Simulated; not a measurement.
# Lu: crystal structure

Lu, hexagonal, space group P6₃/mmc (No. 194), with a = 3.502 Å and c = 5.457 Å. Cell and atoms were relaxed with r²SCAN.

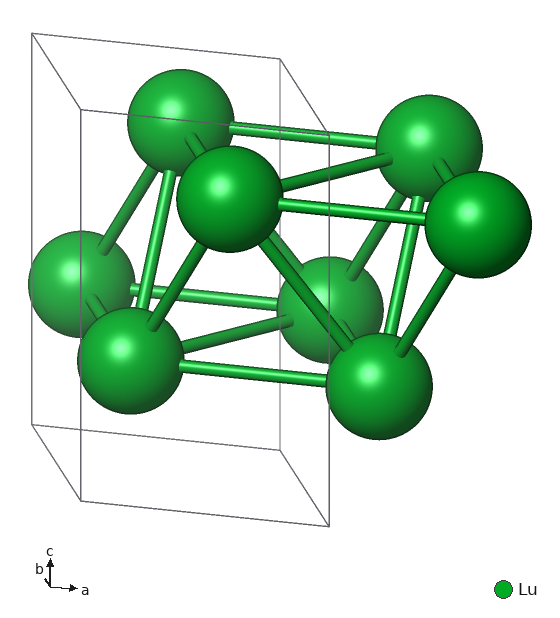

Thin lines mark the conventional cell.

Each Lu has twelve Lu neighbours, 3.40–3.50 Å away, at the corners of an anticuboctahedron.

The conventional cell holds 2 formula units in 57.9 Å³, which makes a density of 10.03 g/cm³.

Run time: 43 s on 4 threads of Arm Neoverse N1, shared host (cell relaxation, r2SCAN, Lu, 2 atoms, k-mesh 12×12×6, cutoff 500 eV).
